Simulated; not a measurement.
# Real and imaginary parts of ε for ZnGeP₂

ZnGeP₂ (space group I4̄2d, No. 122); a = 5.460 Å and c = 10.760 Å. The program computed the response with PBE, from independent transitions between the bands, on a mesh of 6 × 6 × 6 k-points, with Gaussian lines of 0.25 eV full width.

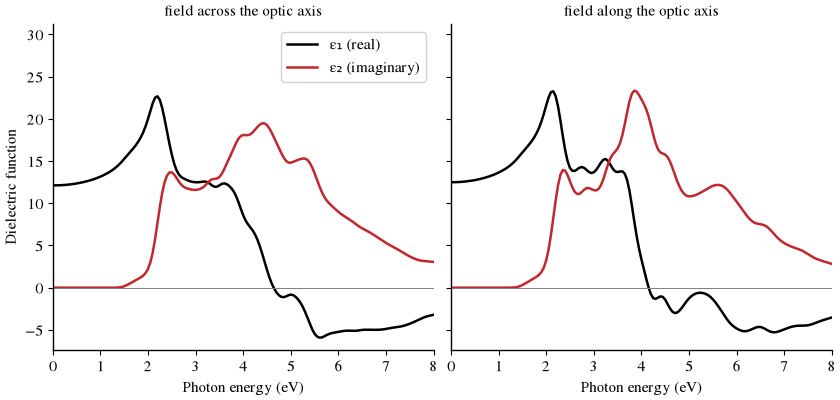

With the ions held still, the dielectric constant at zero frequency is 12.12 with the field across the optic axis; its root, 3.48, is the refractive index between the lattice vibrations and the gap. ε₂ is largest at 4.4 eV, where it reaches 19.5, with a further clear peak at 2.5 eV. ε₁ turns negative at 4.6 eV. With the field along the optic axis, ε₁ starts from 12.49 (an index of 3.53). ε₂ is largest at 3.9 eV, where it reaches 23.3, with a further clear peak at 2.4 eV. ε₁ turns negative at 4.2 eV. The smallest vertical gap on the mesh is 1.49 eV.

Small bumps, above all near the onset, can be left over from the k-mesh. The attraction between electron and hole is left out; it would move strength to lower energies. Local fields are left out too. Since PBE tends to underestimate gaps, a measured spectrum probably starts at higher energy, and what the run absorbs below the true gap is an error of the functional.

Cost of the run (SCF and optical response, PBE, ZnGeP2, 8 atoms, k-mesh 6×6×6, cutoff 420 eV, dense mesh 6×6×6): 1.9 min of wall time on 4 threads of Arm Neoverse V1, shared host.
